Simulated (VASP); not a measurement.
**Single-point calculation of Pt**

Pt (4 atoms in the cell), computed with Kohn-Sham DFT of a periodic cell, PBE, VASP PAW PBE potentials, recommended, no spin polarisation (VASP 6.6.1).

The structure derives from an entry of the Crystallography Open Database. It belongs to a series of runs on one base structure; here: grid = ENCUT=280 dk=0.35 cell=2x2x1 ISMEAR=1 SIGMA=0.1 LREAL=Auto EDIFF=1e-06.

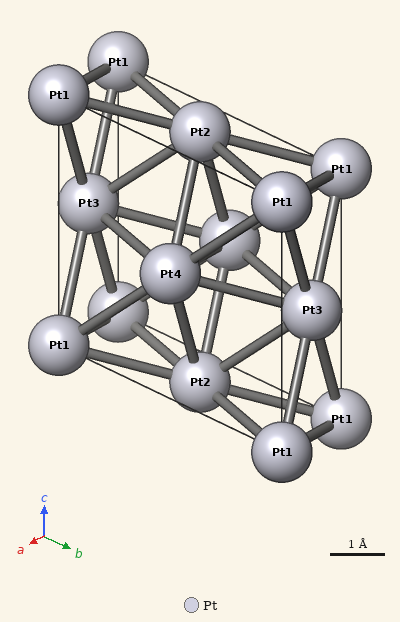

Figure 1. The structure as given in the input (ball-and-stick view of the reduced cell, seen slightly off an axis; atoms are numbered from 1 in the order of the input). Near neighbours in the crystal (not all of them lie inside the picture): Pt has 12 Pt at 2.77 Å.

INCAR:
```
SYSTEM = Pt
PREC = Accurate
ENCUT = 280
EDIFF = 1E-6
ISMEAR = 1
SIGMA = 0.1
LREAL = Auto
LASPH = .True.
NELM = 120
ALGO = Fast
ISIF = 2
LWAVE = .False.
LCHARG = .False.
GGA = PE
NBANDS = 28
```

KPOINTS:
```
regular mesh
0
Gamma
  8 8 8
  0 0 0
```

POSCAR:
```
Pt
1.0
    0.0000000000      3.9218000000      3.9218000000
    3.9218000000      0.0000000000      3.9218000000
    1.9609000000      1.9609000000      0.0000000000
Pt
4
Direct
    0.0000000000      0.0000000000      0.0000000000
    0.0000000000      0.5000000000      0.0000000000
    0.5000000000      0.0000000000      0.0000000000
    0.5000000000      0.5000000000      0.0000000000
```

Command:
```bash
cat potpaw_PBE.64/Pt/POTCAR > POTCAR
mpirun -np 1 vasp_std > vasp.out
```

OSZICAR:
```
N       E                     dE             d eps       ncg     rms          rms(c)
DAV:   1     0.148965191823E+03    0.14897E+03   -0.13901E+04  6208   0.813E+02
DAV:   2    -0.217003298869E+02   -0.17067E+03   -0.16369E+03  6636   0.224E+02
DAV:   3    -0.258098641375E+02   -0.41095E+01   -0.40301E+01  6588   0.333E+01
DAV:   4    -0.258382951795E+02   -0.28431E-01   -0.28423E-01  6340   0.305E+00
DAV:   5    -0.258386009077E+02   -0.30573E-03   -0.30572E-03  6460   0.330E-01    0.256E+01
RMM:   6    -0.245053352697E+02    0.13333E+01   -0.23140E+00  5883   0.945E+00    0.137E+01
RMM:   7    -0.243586442018E+02    0.14669E+00   -0.77770E-01  5978   0.517E+00    0.411E+00
RMM:   8    -0.243437117570E+02    0.14932E-01   -0.12320E-01  5949   0.217E+00    0.167E+00
RMM:   9    -0.243410636408E+02    0.26481E-02   -0.89773E-03  6119   0.559E-01    0.883E-02
RMM:  10    -0.243411969070E+02   -0.13327E-03   -0.12362E-03  6197   0.152E-01    0.970E-02
RMM:  11    -0.243412115283E+02   -0.14621E-04   -0.15684E-04  6194   0.622E-02    0.125E-01
RMM:  12    -0.243412219214E+02   -0.10393E-04   -0.51068E-05  6198   0.380E-02    0.609E-02
RMM:  13    -0.243412227591E+02   -0.83772E-06   -0.12648E-05  6127   0.190E-02    0.326E-02
RMM:  14    -0.243412233883E+02   -0.62925E-06   -0.14797E-06  3596   0.674E-03
   1 F= -.24341223E+02 E0= -.24340342E+02  d E =-.264503E-02
```

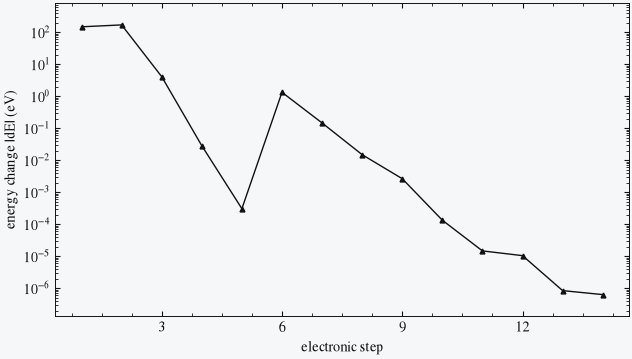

Figure 2. Convergence of the self-consistent field: energy change |dE| against the electronic step. It takes 14 electronic steps. The density is held fixed in the first few steps, and dE rises again when its update begins.

Parts of OUTCAR:
```
SYSTEM = Pt
   PREC = Accurate
   ENCUT = 280
   EDIFF = 1E-6
   ISMEAR = 1
   LREAL = Auto
   LASPH = .True.
   NELM = 120
   ISIF = 2
   GGA = PE

 Found    105 irreducible k-points:

 Following reciprocal coordinates:
            Coordinates               Weight
  0.000000  0.000000  0.000000      1.000000
  0.125000  0.000000  0.000000      4.000000
  0.250000  0.000000  0.000000      4.000000
  0.375000  0.000000  0.000000      4.000000
  0.500000  0.000000  0.000000      2.000000
  0.125000  0.125000  0.000000      2.000000
   k-points           NKPTS =    105   k-points in BZ     NKDIM =    105   number of bands    NBANDS=     28
   number of dos      NEDOS =    301   number of ions     NIONS =      4
   total plane-waves  NPLWV =  14400
   dimension x,y,z NGX =    30 NGY =   30 NGZ =   16
   dimension x,y,z NGXF=    60 NGYF=   60 NGZF=   32
   ions per type =               4
   NGX,Y,Z   is equivalent  to a cutoff of   8.99,  8.99,  9.59 a.u.
   NGXF,Y,Z  is equivalent  to a cutoff of  17.98, 17.98, 19.18 a.u.
 SYSTEM =  Pt
   PREC   = accura    normal or accurate (medium, high low for compatibility)
   ISTART =      0    job   : 0-new  1-cont  2-samecut
   ICHARG =      2    charge: 1-file 2-atom 10-const
   ISPIN  =      1    spin polarized calculation?
   LNONCOLLINEAR =      F non collinear calculations
   LSORBIT =      F    spin-orbit coupling
   LASPH  =      T    aspherical Exc in radial PAW
   ENCUT  =  280.0 eV  20.58 Ry    4.54 a.u.   7.57  7.57  3.78*2*pi/ulx,y,z
   NELM   =    120;   NELMIN=  2; NELMDL= -5     # of ELM steps
   EDIFF  = 0.1E-05   stopping-criterion for ELM
   LREAL  =      T    real-space projection
   EDIFFG = 0.1E-04   stopping-criterion for IOM
   NSW    =      0    number of steps for IOM
   IBRION =     -1    ionic relax: 0-MD 1-quasi-New 2-CG
   NFREE  =      0    steps in history (QN), initial steepest desc. (CG)
   ISIF   =      2    stress and relaxation
   ISYM   =      2    0-nonsym 1-usesym 2-fastsym
   POTIM  = 0.5000    time-step for ionic-motion
   TEBEG  =    0.0;   TEEND  =   0.0 temperature during run
   PSTRESS=    0.0 pullay stress
   NELECT =      40.0000    total number of electrons
   NUPDOWN=      -1.0000    fix difference up-down
   EMIN   =  10.00;   EMAX   =-10.00  energy-range for DOS
   EFERMI =   0.00;   METHOD = LEGACY
   ISMEAR =     1;   SIGMA  =   0.10  broadening in eV -4-tet -1-fermi 0-gaus
   EFERMI_NEDOS =   21; number of points for ismear=-14 and -15
   IALGO  =     68    algorithm
   IMIX   =      4    mixing-type and parameters
     AMIX     =   0.40;   BMIX     =  1.00
     AMIX_MAG =   1.60;   BMIX_MAG =  1.00
  volume/ion in A,a.u.               =      15.08       101.76
  Fermi-wavevector in a.u.,A,eV,Ry     =   1.427609  2.697791 27.729605  2.038068
  Thomas-Fermi vector in A             =   2.547760
   LORBIT       =      0    0 simple, 1 ext, 2 COOP (PROOUT), +10 PAW based schemes
   GGA     = PE    functional components
   LHFCALC =     F    Hartree Fock is set to
   AEXX    =    0.0000 exact exchange contribution
   IVDW    =     0    specifies the selected vdW correction
   LEPSILON=     F    determine dielectric tensor
   LRPA    =     F    only Hartree local field effects (RPA)
 non-spin polarized calculation
 RMM-DIIS sequential band-by-band and
 Methfessel and Paxton  Order N= 1 SIGMA  =   0.10
  energy-cutoff  :      280.00
  volume of cell :       60.32
 maximum number of plane-waves:       660
   NGX = 15   NGY = 15   NGZ =  7

 number of electron      40.0000011 magnetization

 Free energy of the ion-electron system (eV)
  ---------------------------------------------------
  ext. energy  EPLUGINS =         0.00000000
  ---------------------------------------------------
  free energy    TOTEN  =       -24.34122339 eV

  energy without entropy =      -24.33857836  energy(sigma->0) =      -24.34034171

 E-fermi :  11.2410     XC(G=0): -13.4956     alpha+bet :-16.6154

 val. band max:       11.2405489401   @ k =   0.2500   0.2500   0.3750
 cond. band min:      11.2633095232   @ k =   0.1250   0.1250   0.2500
 fundamental gap:      0.0227605831
 Fermi energy:        11.2409877020

 k-point     1 :       0.0000    0.0000    0.0000
  band No.  band energies     occupation
      1       1.0431      2.00000
      2       3.9401      2.00000
      3       3.9401      2.00000
      4       4.1893      2.00000
      5       4.6529      2.00000
      6       7.4135      2.00000
      7       7.4135      2.00000
      8       7.4170      2.00000
      9       7.4170      2.00000
     10       7.4729      2.00000
     11       7.4765      2.00000
     12       7.4840      2.00000
     13       9.6297      2.00000
     14       9.6346      2.00000
     15      10.7894      2.00000
     16      10.7894      2.00000
     17      11.2715      0.50888
     18      11.3006      0.16358
     19      11.3006      0.16358
     20      11.3051      0.12448
     21      11.3051      0.12448
     22      11.7512     -0.00000
     23      11.7561     -0.00000
     24      13.0410     -0.00000
     25      17.1010      0.00000
     26      17.1010      0.00000
     27      20.1383      0.00000
     28      22.6553      0.00000

 k-point     2 :       0.1250    0.0000    0.0000
  band No.  band energies     occupation
      1       1.2005      2.00000
      2       3.9394      2.00000
      3       4.0662      2.00000
      4       4.2865      2.00000
      5       4.7406      2.00000
      6       7.3139      2.00000
      7       7.4059      2.00000
      8       7.4554      2.00000
      9       7.4589      2.00000
     10       7.5254      2.00000
     11       7.5390      2.00000
     12       7.5433      2.00000
     13       9.5943      2.00000
     14       9.5994      2.00000
     15       9.8242      2.00000
     16      10.0954      2.00000
     17      10.9640      2.00064
     18      11.1167      2.07082
     19      11.1538      2.01245
     20      11.1584      1.99261
     21      11.3142      0.05855
     22      11.6678     -0.00000
     23      12.2276     -0.00000
     24      13.5624      0.00000
     25      17.1720      0.00000
     26      18.0268      0.00000
     27      20.2174      0.00000
     28      22.6606      0.00000

 k-point     3 :       0.2500    0.0000    0.0000
  band No.  band energies     occupation
      1       1.6545      2.00000
      2       3.8928      2.00000
      3       4.4118      2.00000
      4       4.5424      2.00000
      5       5.0182      2.00000
      6       7.0473      2.00000
      7       7.2334      2.00000
      8       7.5713      2.00000
      9       7.5752      2.00000
     10       7.6956      2.00000
     11       7.7005      2.00000
     12       7.8550      2.00000
     13       8.7071      2.00000
     14       8.7749      2.00000
     15       9.5275      2.00000
     16       9.5334      2.00000
     17       9.7003      2.00000
     18      10.5925      2.00000
     19      10.7648      2.00000
     20      10.7697      2.00000
     21      11.3406     -0.04950
     22      11.5615     -0.00006
     23      13.2171     -0.00000
     24      14.1108      0.00000
     25      17.4212      0.00000
     26      20.0507      0.00000
     27      20.1024      0.00000
     28      23.0326      0.00000

 k-point     4 :       0.3750    0.0000    0.0000
  band No.  band energies     occupation
      1       2.3376      2.00000
      2       3.6555      2.00000
      3       4.8354      2.00000
      4       4.8457      2.00000
      5       5.5118      2.00000
      6       6.6974      2.00000
      7       7.0726      2.00000
      8       7.6653      2.00000
      9       7.7266      2.00000
     10       7.7313      2.00000
     11       7.8297      2.00000
     12       7.8424      2.00000
     13       7.8481      2.00000
     14       8.3820      2.00000
     15       8.5143      2.00000
     16       9.5513      2.00000
     17       9.5580      2.00000
     18       9.8434      2.00000
     19      10.2611      2.00000
     20      10.2667      2.00000
     21      11.3816     -0.06309
     22      11.4919     -0.00222
     23      13.9331      0.00000
     24      14.3547      0.00000
     25      17.9214      0.00000
     26      19.4893      0.00000
     27      22.3613      0.00000
     28      24.0591      0.00000

 k-point     5 :       0.5000    0.0000    0.0000
  band No.  band energies     occupation
      1       3.0921      2.00000
      2       3.0921      2.00000
      3       5.0189      2.00000
      4       5.0189      2.00000
      5       6.1607      2.00000
      6       6.1607      2.00000
      7       7.1249      2.00000
      8       7.1249      2.00000
      9       7.7288      2.00000
     10       7.7288      2.00000
     11       7.8503      2.00000
     12       7.8503      2.00000
     13       7.8557      2.00000
     14       7.8557      2.00000
     15       9.0674      2.00000
     16       9.0674      2.00000
     17       9.8044      2.00000
     18       9.8044      2.00000
     19       9.8108      2.00000
     20       9.8108      2.00000
     21      11.4332     -0.02042
     22      11.4332     -0.02042
     23      14.3028      0.00000
     24      14.3028      0.00000
     25      18.6654      0.00000
     26      18.6654      0.00000
     27      24.5751      0.00000
     28      24.5753      0.00000

 k-point     6 :       0.1250    0.1250    0.0000
  band No.  band energies     occupation
      1       1.2533      2.00000
      2       4.0684      2.00000
      3       4.0684      2.00000
      4       4.2676      2.00000
      5       4.7387      2.00000
      6       7.3436      2.00000
      7       7.3436      2.00000
      8       7.3449      2.00000
      9       7.5246      2.00000
     10       7.5246      2.00000
     11       7.5813      2.00000
     12       7.5850      2.00000
     13       9.4755      2.00000
     14       9.6901      2.00000
     15       9.7273      2.00000
     16       9.7273      2.00000
     17      11.1192      2.07090
     18      11.1192      2.07090
     19      11.2010      1.62037
     20      11.4767     -0.00428
     21      11.4814     -0.00352
     22      12.0415     -0.00000
     23      12.1504     -0.00000
     24      12.1504     -0.00000
     25      17.5212      0.00000
     26      17.5212      0.00000
     27      21.4600      0.00000
     28      23.1569      0.00000

 [... further k-points ...]

------------------------ aborting loop because EDIFF is reached ----------------------------------------

  FORCE on cell =-STRESS in cart. coord.  units (eV):
  Direction    XX          YY          ZZ          XY          YZ          ZX
  --------------------------------------------------------------------------------------
  -------------------------------------------------------------------------------------
  Total        3.5288966      3.5288966      3.1644024      0.1249497     -0.0000000      0.0000000
  in kB       93.7331452     93.7331452     84.0515957      3.3188651     -0.0000000      0.0000000
  external PRESSURE =      90.5059621 kB  Pullay stress =       0.0000000 kB

 VOLUME and BASIS-vectors are now :
 -----------------------------------------------------------------------------
  energy-cutoff  :      280.00
  volume of cell :       60.32
      direct lattice vectors                 reciprocal lattice vectors
     0.000000000  3.921800000  3.921800000    -0.127492478  0.127492478  0.127492478
     3.921800000  0.000000000  3.921800000     0.127492478 -0.127492478  0.127492478
     1.960900000  1.960900000  0.000000000     0.254984956  0.254984956 -0.254984956

 POSITION                                       TOTAL-FORCE (eV/Angst)
 -----------------------------------------------------------------------------------
      0.00000      0.00000      0.00000        -0.000000      0.000000     -0.000000
      1.96090      0.00000      1.96090         0.000000      0.000000     -0.000000
      0.00000      1.96090      1.96090         0.000000     -0.000000      0.000000
      1.96090      1.96090      3.92180        -0.000000      0.000000     -0.000000
 -----------------------------------------------------------------------------------
    total drift:                                0.000000      0.000000     -0.000000

  FREE ENERGIE OF THE ION-ELECTRON SYSTEM (eV)
  ---------------------------------------------------
  free  energy   TOTEN  =       -24.3412233883 eV

  energy  without entropy=      -24.3385783622  energy(sigma->0) =      -24.34034171
```

CONTCAR:
```
Pt
   1.00000000000000
     0.0000000000000000    3.9218000000000002    3.9218000000000002
     3.9218000000000002    0.0000000000000000    3.9218000000000002
     1.9609000000000001    1.9609000000000001    0.0000000000000000
  Pt
     4
Direct
     0.0000000000000000    0.0000000000000000    0.0000000000000000
     0.0000000000000000    0.5000000000000000    0.0000000000000000
     0.5000000000000000    0.0000000000000000    0.0000000000000000
     0.5000000000000000    0.5000000000000000    0.0000000000000000

  0.00000000E+00  0.00000000E+00  0.00000000E+00
  0.00000000E+00  0.00000000E+00  0.00000000E+00
  0.00000000E+00  0.00000000E+00  0.00000000E+00
  0.00000000E+00  0.00000000E+00  0.00000000E+00
```

Summary:

- outcome: converged
- space group (tolerance 0.01 Å): Fm-3m (225)
- electrons treated: 40
- free energy: −24.3412 eV
- Fermi energy: 11.241 eV
- gap on the k-point mesh: none (metallic)
- pressure: 9.05 GPa
- largest force (length of the vector): under 0.001 eV/Å
- hardware: 1 thread of Intel Xeon (Granite Rapids), 64 GiB of memory available, shared host
- wall time: 68 s
- peak memory: 0.16 GiB

Notes:

Settings chosen away from the usual ones: grid = ENCUT=280 dk=0.35 cell=2x2x1 ISMEAR=1 SIGMA=0.1 LREAL=Auto EDIFF=1e-06. The settings depart from the standard set-up of this series, which can bear on the numbers. Spin–orbit coupling is left out, which matters for Pt.
